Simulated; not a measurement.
CdAu: single-point calculation

System: CdAu (4 atoms in the cell).
Method: DFT, PBE, plane waves, PAW, spin-polarised.

The structure derives from an entry of the Crystallography Open Database. Figures and captions count atoms from 1; the log counts them from 0 in places.

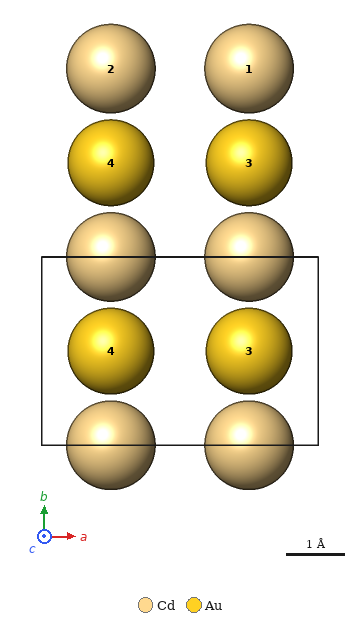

**Figure 1.** The input geometry (spheres-only view of the cell of the calculation, set on other vectors, repeated 1 × 2 × 1, along the c axis; atoms are numbered from 1 in the order of the input).

Input file:
```yaml
crystal:
  lattice:
    - [3.2771386929, 0.0, 0.0]
    - [0.0, 4.9309574602, 0.0]
    - [0.0, 0.0, 4.8093543193]
  atoms:
    - { symbol: Cd, position: [0.0, 0.7045816839, 0.25], spin: 0.2 }
    - { symbol: Cd, position: [0.0, 0.2954183161, 0.75], spin: 0.2 }
    - { symbol: Au, position: [0.5, 0.1985703885, 0.25], spin: 0.2 }
    - { symbol: Au, position: [0.5, 0.8014296115, 0.75], spin: 0.2 }
basis:
  ecutwfc: 420
kpoints:
  mp_grid: { grid: [11, 7, 7] }
hamiltonian:
  xc: pbe
scf:
  occupations: { method: gaussian, width: 0.1 }
  n_extra_bands: 16
  lower_state_search: standard
output:
  forces: true
  eigenvalues: true
  stress: true
magnetization:
  spin_polarized: true
```

Launched with:
```bash
dft run input.yaml --threads 4 --pin off --max-ram 10240MiB --backend cpu --events-out ev --progress --plain --runs-dir out
```

The program's output:
```
scf.n_extra_bands = 16 over 39 filled bands (N_el = 78.0): the run solves 55 bands
Engine: dft, aarch64-unknown-linux-gnu
Pseudopotentials: kind: paw
Pseudopotential: Cd, paw, valence charge 20, recommended cutoff 420 eV (normal), Cd.paw
Pseudopotential: Au, paw, valence charge 19, recommended cutoff 420 eV (normal), Au.paw
Functional definition: PBE
  parameter kappa = 0.804
  parameter beta = 0.06672455060314922
  exchange = pbe_x(kappa = kappa, mu = beta*pi^2/3)
  correlation = pbe_c(beta = beta)
Crystal: 4 atoms, lattice volume = 77.716 Å³
Basis set: ecut = 420 eV, 1527 PW (Γ), exchange–correlation on 48×72×72 points (8 copies of the dense FFT grid, shifted against one another)
Bands: 55, of which v1, the nominal top of the filled ones, is band 39 counted from 1 (38 counted from 0)
Symmetry: 8 space group operations
Space group: Pmma (ITA 51), of the structure as read, at distance tolerance 4.3e-5 Å
Magnetic group: BNS 51.289 (UNI 387), of the structure as read, at distance tolerance 4.3e-5 Å
k-points: 96 of 539
Non-local potential: Cd, projectors of the file, l = 0: 3, l = 1: 2, l = 2: 2, l = 3: 1
Non-local potential: Au, projectors of the file, l = 0: 3, l = 1: 2, l = 2: 2, l = 3: 1
PAW form: soft (Blöchl's): semilocal exchange-correlation on the pseudo side does not see the compensation charge
PAW one-centre angular grid: Cd, 590 points (default); XC on 64 Gauss nodes
PAW one-centre angular grid: Au, 590 points (default); XC on 64 Gauss nodes
Initial density: superposition of atomic densities (chi_scale 0.1, normalization cell, long waves kept (reshape's long-wave potential 0.01 eV rms))
Starting moments: Σ|m| = 0.8 μB on 4 of 4 sites
Initial wavefunctions: pseudopotential atomic-orbital guess
Functional: x = pbe(κ = 0.804, μ = 0.2195149727645171), c = pbe(β = 0.06672455060314922)
SCF iter   1: F=—  HF=-42816.142153 eV  |F-HF|=—  |Δ(HF+E_count)|=         —  Δρ=8.68e-2 (↑8.68e-2 ↓8.29e-2)  dr2=3.51e1  dr2_m=1.06e-1  M=0.049 μB ∫|m|=0.075 μB  β_m=0.30  ethr=3.10e-3  ⟨swp⟩=5.9  Hψ=38766  notcnv=0  defer=535
preconditioner: auto → Kerker (q_TF=auto, 2.730 Å⁻¹)  [metal: Δε(μ)=0.018 eV  Ē_g=15.908 eV  σ=0.100 eV  W_gap=0.10  n_scr=30 (ndim 8)  ℏωp=28.6 eV  f_vac=0.000  D(μ)=1.22/eV (n_scr^D=4)]
spin=Collinear: Kerker preconditioning applied to the charge; magnetization (m = ρ↑ − ρ↓) channel mixes plain (no charge-response kernel on spin).
SCF iter   2: F=—  HF=-42810.688447 eV  |F-HF|=—  |Δ(HF+E_count)|=    5.45e0  Δρ=4.48e-2 (↑4.48e-2 ↓4.24e-2)  dr2=1.03e1  dr2_m=5.40e-2  M=0.046 μB ∫|m|=0.050 μB  β_m=0.30  ethr=3.10e-3  ⟨swp⟩=3.2  Hψ=20392  notcnv=0  defer=1944
SCF iter   3: F=—  HF=-42808.354792 eV  |F-HF|=—  |Δ(HF+E_count)|=    2.33e0  Δρ=1.41e-2 (↑1.30e-2 ↓1.41e-2)  dr2=6.15e-1  dr2_m=2.88e-2  M=0.028 μB ∫|m|=0.030 μB  β_m=0.30  ethr=3.10e-3  ⟨swp⟩=3.9  Hψ=21165  notcnv=0  defer=1955
SCF iter   4: F=—  HF=-42808.362930 eV  |F-HF|=—  |Δ(HF+E_count)|=   8.14e-3  Δρ=1.19e-2 (↑1.02e-2 ↓1.19e-2)  dr2=3.16e-1  dr2_m=1.50e-2  M=0.018 μB ∫|m|=0.020 μB  β_m=0.30  ethr=7.89e-4  ⟨swp⟩=3.0  Hψ=21559  notcnv=0  defer=1968
SCF iter   5: F=—  HF=-42808.283036 eV  |F-HF|=—  |Δ(HF+E_count)|=   7.99e-2  Δρ=4.57e-3 (↑4.09e-3 ↓4.57e-3)  dr2=1.70e-2  dr2_m=7.77e-3  M=0.013 μB ∫|m|=0.015 μB  β_m=0.30  ethr=4.05e-4  ⟨swp⟩=2.2  Hψ=14818  notcnv=0  defer=1968
SCF iter   6: F=—  HF=-42808.285248 eV  |F-HF|=—  |Δ(HF+E_count)|=   2.21e-3  Δρ=3.24e-3 (↑3.24e-3 ↓2.60e-3)  dr2=2.00e-2  dr2_m=4.03e-3  M=0.009 μB ∫|m|=0.011 μB  β_m=0.30  ethr=2.18e-5  ⟨swp⟩=2.0  Hψ=17521  notcnv=0  defer=1968
SCF iter   7: F=—  HF=-42808.281623 eV  |F-HF|=—  |Δ(HF+E_count)|=   3.63e-3  Δρ=2.10e-3 (↑2.10e-3 ↓1.54e-3)  dr2=1.64e-3  dr2_m=2.10e-3  M=0.007 μB ∫|m|=0.008 μB  β_m=0.30  ethr=2.18e-5  ⟨swp⟩=2.0  Hψ=13752  notcnv=0  defer=1965
Mixer restart at iter 7: flushing history
spin-set hold released at iteration 7 (site moments contracting): the magnetisation degrees of freedom join the quasi-Newton model from the next iteration; the mixer history was flushed
SCF iter   8: F=—  HF=-42808.281412 eV  |F-HF|=—  |Δ(HF+E_count)|=   2.11e-4  Δρ=1.49e-3 (↑1.49e-3 ↓1.14e-3)  dr2=9.52e-4  dr2_m=1.09e-3  M=0.005 μB ∫|m|=0.006 μB  β_m=0.65  ethr=2.10e-6  ⟨swp⟩=1.0  Hψ=9170  notcnv=0  defer=1965
SCF iter   9: F=—  HF=-42808.281201 eV  |F-HF|=—  |Δ(HF+E_count)|=   2.11e-4  Δρ=1.02e-4 (↑8.36e-5 ↓1.02e-4)  dr2=5.80e-5  dr2_m=4.96e-7  M=0.000 μB ∫|m|=0.000 μB  β_m=0.78  ethr=1.22e-6  ⟨swp⟩=2.0  Hψ=11175  notcnv=0  defer=1965
SCF iter  10: F=—  HF=-42808.281213 eV  |F-HF|=—  |Δ(HF+E_count)|=   1.23e-5  Δρ=4.15e-5 (↑4.14e-5 ↓4.15e-5)  dr2=1.65e-5  dr2_m=8.28e-9  M=-0.000 μB ∫|m|=0.000 μB  β_m=0.88  ethr=7.44e-8  ⟨swp⟩=2.2  Hψ=15857  notcnv=0  defer=1965
SCF iter  11: F=—  HF=-42808.281210 eV  |F-HF|=—  |Δ(HF+E_count)|=   3.42e-6  Δρ=1.51e-5 (↑1.40e-5 ↓1.51e-5)  dr2=1.92e-6  dr2_m=1.02e-8  M=-0.000 μB ∫|m|=0.000 μB  β_m=0.94  ethr=2.11e-8  ⟨swp⟩=2.2  Hψ=10849  notcnv=0  defer=1965
SCF iter  12: F=—  HF=-42808.281209 eV  |F-HF|=—  |Δ(HF+E_count)|=   4.08e-7  Δρ=2.37e-6 (↑2.28e-6 ↓2.37e-6)  dr2=1.40e-8  dr2_m=8.44e-10  M=0.000 μB ∫|m|=0.000 μB  β_m=0.97  ethr=1.28e-10  ⟨swp⟩=11.1  Hψ=59440  notcnv=0
SCF iter  13: F=-42808.281209 eV  HF=-42808.281209 eV  |F-HF|=6.26e-10  |Δ(HF+E_count)|=   1.06e-9  Δρ=6.88e-7 (↑6.76e-7 ↓6.88e-7)  dr2=1.90e-9  dr2_m=2.76e-12  M=0.000 μB ∫|m|=0.000 μB  ethr=1.79e-11  ⟨swp⟩=3.0  Hψ=22012  notcnv=0
SCF 1 converged in 13 iterations: F = -42808.281209 eV  dr2 = 1.90e-9
  greatest PAW one-centre occupation: 1.000 electrons in one spin orbital (limit 2), on the Au atom at site 3 (counted from 0), in its partial waves of l = 0
Starting moments: Σ|m| = 2 μB on 2 of 4 sites
SCF iter   1: F=—  HF=-42815.952498 eV  |F-HF|=—  |Δ(HF+E_count)|=         —  Δρ=1.14e-1 (↑1.14e-1 ↓5.90e-2)  dr2=3.54e1  dr2_m=7.96e-1  M=0.321 μB ∫|m|=0.435 μB  β_m=0.30  ethr=3.10e-3  ⟨swp⟩=5.9  Hψ=38730  notcnv=0  defer=534
preconditioner: auto → Kerker (q_TF=auto, 2.730 Å⁻¹)  [metal: Δε(μ)=0.004 eV  Ē_g=15.912 eV  σ=0.100 eV  W_gap=0.02  n_scr=30 (ndim 8)  ℏωp=28.6 eV  f_vac=0.000  D(μ)=2.41/eV (n_scr^D=18)]
spin=Collinear: Kerker preconditioning applied to the charge; magnetization (m = ρ↑ − ρ↓) channel mixes plain (no charge-response kernel on spin).
SCF iter   2: F=—  HF=-42810.553071 eV  |F-HF|=—  |Δ(HF+E_count)|=    5.40e0  Δρ=6.59e-2 (↑6.59e-2 ↓2.64e-2)  dr2=1.03e1  dr2_m=4.95e-1  M=0.192 μB ∫|m|=0.232 μB  β_m=0.30  ethr=3.10e-3  ⟨swp⟩=3.1  Hψ=20124  notcnv=0  defer=1927
SCF iter   3: F=—  HF=-42808.280664 eV  |F-HF|=—  |Δ(HF+E_count)|=    2.27e0  Δρ=2.42e-2 (↑2.31e-2 ↓2.42e-2)  dr2=6.20e-1  dr2_m=2.97e-1  M=0.096 μB ∫|m|=0.120 μB  β_m=0.30  ethr=3.10e-3  ⟨swp⟩=3.8  Hψ=20996  notcnv=0  defer=1950
SCF iter   4: F=—  HF=-42808.326583 eV  |F-HF|=—  |Δ(HF+E_count)|=   4.59e-2  Δρ=2.40e-2 (↑9.56e-3 ↓2.40e-2)  dr2=3.30e-1  dr2_m=1.62e-1  M=0.058 μB ∫|m|=0.077 μB  β_m=0.30  ethr=7.95e-4  ⟨swp⟩=3.0  Hψ=21589  notcnv=0  defer=1964
an SCF from ferromagnetic starting moments (0.00, 0.00, 1.00, 1.00 Bohr magnetons, atom by atom) was given up at its iteration 4, no further under the state that the run had reached than its residuals left open, since its moments had collapsed: that state stands
an SCF from antiferromagnetic starting moments (0.00, 0.00, 1.00, -1.00 Bohr magnetons, atom by atom) was not made: its moments, laid on the density of the state that the run had reached, fell there by over a half in the first pass, or by over a fifth in the second: that state stands
WARN: the starting moments were not kept: the SCF closed with an absolute magnetisation of 2.6e-6 μB, where they sum to 0.8 μB in size (4 sites). That is at most 0.1 of that sum. Measured as dr2_m measures the in/out step, that magnetisation stands 3.1e-13 eV from none, at or under the dr2_threshold of 1.0e-7 eV: it is no larger than a step whose dr2_m would equal this threshold. The system may hold no moment; this SCF shows only that its start led to no more than that. To try another start: raise the starting moments (crystal.atoms[].spin, magnetization.per_species, magnetization.initial_magnetization, or on a non-collinear deck that types none of these the spinor_matrix: blocks that start its atoms; where the total moment is fixed, keep their sum and leave initial_magnetization as it is; typed ones take the place of any that the run laid by itself, positive ones on a crystal's lanthanoids without a Hubbard term where scf.initial_density.shell_occupations: [] is typed) or, if the notice of its spin-set hold's release reads "site moments contracting" or "site moments show no strong build", lengthen the hold (scf.mixing.spin_hold: { on: { confirm: 4 } }). Each may lead to a state that holds a moment. A second SCF, from the converged charge density, with the starting moments and any scf.initial_density.shell_occupations laid on it anew, would have followed, and was not run: the deck does not ask for one (magnetization.retry_lost_moments is false, the default). To let it run, set magnetization.retry_lost_moments: true and run the deck again, where that key's refused combinations let it; where memory then withholds it, that run's warning says so.
SCF converged after 13 iterations
Magnetization: 0.0000 μB (39.0000 up, 39.0000 down)
Absolute magnetization: 0.0000 μB (∫|ρ↑−ρ↓|, with the PAW one-centre terms)
Spin contamination: 0.0000 ħ² per cell (⟨S²⟩ above its minimum at these occupations)
Per-site moments (μB) at R_I (Å): [(1.1669812725334057e-7, 1.2109677003793742), (1.1669812685792759e-7, 1.210967700379374), (-1.3543606810773082e-7, 1.2109677003793742), (-1.354360680301849e-7, 1.210967700379374)]
Free energy (F): -42808.281209 eV
Harris-Foulkes:  -42808.281209 eV  (|F-HF|=6.26e-10)
Internal energy: -42808.274095 eV  (E = F + TS)
E sigma→0 (E₀):  -42808.277652 eV
Entropy (-TS):   -0.007114 eV (-1.779 meV/atom)
Fermi energy:    17.041643 eV
--- Per-component energies (eV) ---
  E_band       = -1236.103993
  E_kinetic    = 2218.442777
  E_local      = -9298.662350  (includes V_loc(G=0)·N_el)
  E_nonlocal   = 212.331701
  E_hartree    = 4213.882476
  E_xc         = -810.372654
  E_vxc        = -994.913754  (∫ρ·V_xc dr)
  E_paw        = -27578.146972  (= ΣΔE_a)
  E_vpaw       = -1801.071097  (= ΣTr[D̂ρ^β])
  E_aug_tail   = 0.002926  (compensation charges beyond the density's cutoff)
  E_ewald      = -11765.752000
  E_smearing   = -0.007114  (= −TS)
  E_closure    = -0.000000  (closes the sum)
  Σ components = -42808.281209   (vs F -42808.281209, Δ=0.00e0)
--- Forces (eV/Å), atoms counted from 1 ---
  atom   1  Cd     0.00000000    -0.00004182     0.00000000
  atom   2  Cd     0.00000000     0.00004182     0.00000000
  atom   3  Au     0.00000000     0.00660505     0.00000000
  atom   4  Au     0.00000000    -0.00660505     0.00000000
  max |Σ_I F_I| component: 8.67e-19 eV/Å
--- Stress (GPa, compression-positive) ---
        0.013222       0.000000       0.000000
        0.000000       0.396454       0.000000
        0.000000       0.000000      -0.180761
  P = ⅓ Tr σ = 0.0763 GPa (0.763 kbar)
--- Band table (eV; the first three rows and the last of 192) ---
  k-point 0 ↑: bands = ["-88.5682", "-88.5670", "-85.6805", "-85.6796", "-46.7443", "-46.7384", "-46.7355", "-46.7340", "-46.7338", "-46.7311", "-40.0310", "-40.0245", "-40.0063", "-40.0030", "-39.9810", "-39.9773", "7.7114", "7.7956", "7.8535", "7.8850", "8.0372", "8.2624", "8.2938", "8.4861", "8.5126", "8.5492", "8.7944", "11.2588", "12.2024", "12.2429", "12.4771", "13.2748", "13.3309", "13.3897", "13.6123", "13.6780", "13.7648", "15.6327", "15.7435", "16.9913", "18.8619", "21.8174", "22.0870", "22.7507", "24.2400", "27.5234", "28.6461", "28.6655", "28.9594", "29.4014", "30.3649", "32.6023", "32.8259", "33.6995", "34.0054"]
  k-point 1 ↑: bands = ["-88.5682", "-88.5670", "-85.6804", "-85.6796", "-46.7441", "-46.7389", "-46.7354", "-46.7341", "-46.7335", "-46.7311", "-40.0308", "-40.0249", "-40.0061", "-40.0032", "-39.9808", "-39.9775", "7.7187", "7.8202", "7.9215", "8.0401", "8.0408", "8.2911", "8.2934", "8.4625", "8.5035", "8.5654", "8.7399", "11.2997", "12.2036", "12.2392", "12.4392", "13.0766", "13.2717", "13.3969", "13.5994", "13.6280", "13.8058", "14.4961", "15.9559", "17.4525", "19.8993", "21.1361", "21.3959", "23.0388", "25.5435", "28.0460", "28.5035", "28.7481", "28.9215", "29.3797", "30.1735", "32.3201", "32.4874", "33.8758", "33.9326"]
  k-point 2 ↑: bands = ["-88.5680", "-88.5672", "-85.6803", "-85.6798", "-46.7434", "-46.7399", "-46.7352", "-46.7343", "-46.7328", "-46.7313", "-40.0302", "-40.0260", "-40.0054", "-40.0035", "-39.9804", "-39.9780", "7.7839", "7.8813", "8.0360", "8.0722", "8.2564", "8.3024", "8.3507", "8.4922", "8.5495", "8.5899", "8.6930", "11.2310", "12.1431", "12.2110", "12.4035", "12.7618", "13.1695", "13.2948", "13.3450", "13.4980", "13.6296", "13.6707", "16.5400", "17.6505", "20.0020", "20.4638", "22.1937", "23.8357", "27.5271", "27.6468", "28.8478", "29.0553", "29.2664", "29.4339", "30.3770", "30.9216", "31.6559", "33.2544", "34.3115"]
  k-point 95 ↓: bands = ["-88.5673", "-88.5670", "-85.6797", "-85.6795", "-46.7447", "-46.7444", "-46.7422", "-46.7411", "-46.7308", "-46.7305", "-40.0283", "-40.0268", "-40.0021", "-40.0021", "-40.0013", "-40.0011", "7.6814", "7.7350", "8.0645", "8.0881", "8.1735", "8.1853", "8.2027", "8.2882", "8.8230", "8.8517", "11.3964", "11.4065", "12.4354", "12.6316", "13.0279", "13.1710", "13.2955", "13.3479", "13.7685", "14.0164", "15.0333", "15.8754", "15.9222", "16.1478", "17.9669", "18.2404", "19.3846", "19.8436", "26.9926", "27.6420", "27.9683", "28.1364", "28.4746", "28.7074", "29.0511", "29.4067", "32.6665", "32.9662", "33.3405"]
```

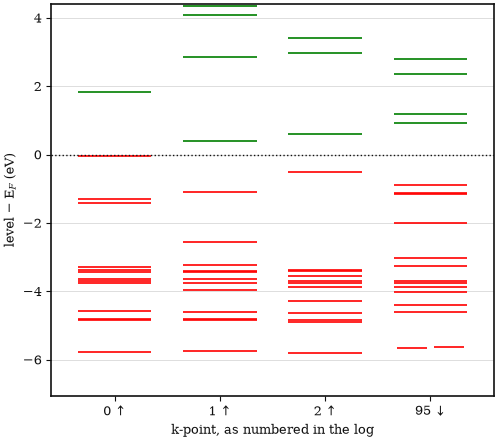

**Figure 2.** Kohn–Sham levels near the Fermi level (dotted) at the few k-points that the log prints; levels within 0.02 eV of each other stand side by side. The system is metallic on the full mesh.

Summary:

- outcome: converged
- space group (tolerance 0.01 Å): Pmma (51)
- electrons treated: 78
- free energy: −42808.2812 eV
- Fermi energy: 17.042 eV
- gap on the k-point mesh: none (metallic)
- net moment of the cell: 0.00 μB
- integrated absolute moment: 0.00 μB
- pressure: 0.08 GPa
- largest force (length of the vector): 0.007 eV/Å
- hardware: 4 threads of Arm Neoverse V1, 24 GiB of memory available, shared host
- wall time: 24 s (CPU time 94 s)
- peak memory: 0.82 GiB

Notes:

Settings chosen away from the usual ones: magnetization set to {"spin_polarized": true}; scf.n_extra_bands set to 16; scf.lower_state_search set to standard. Warnings of the run: some starting moments were not kept. Spin–orbit coupling is left out, which matters for Au.
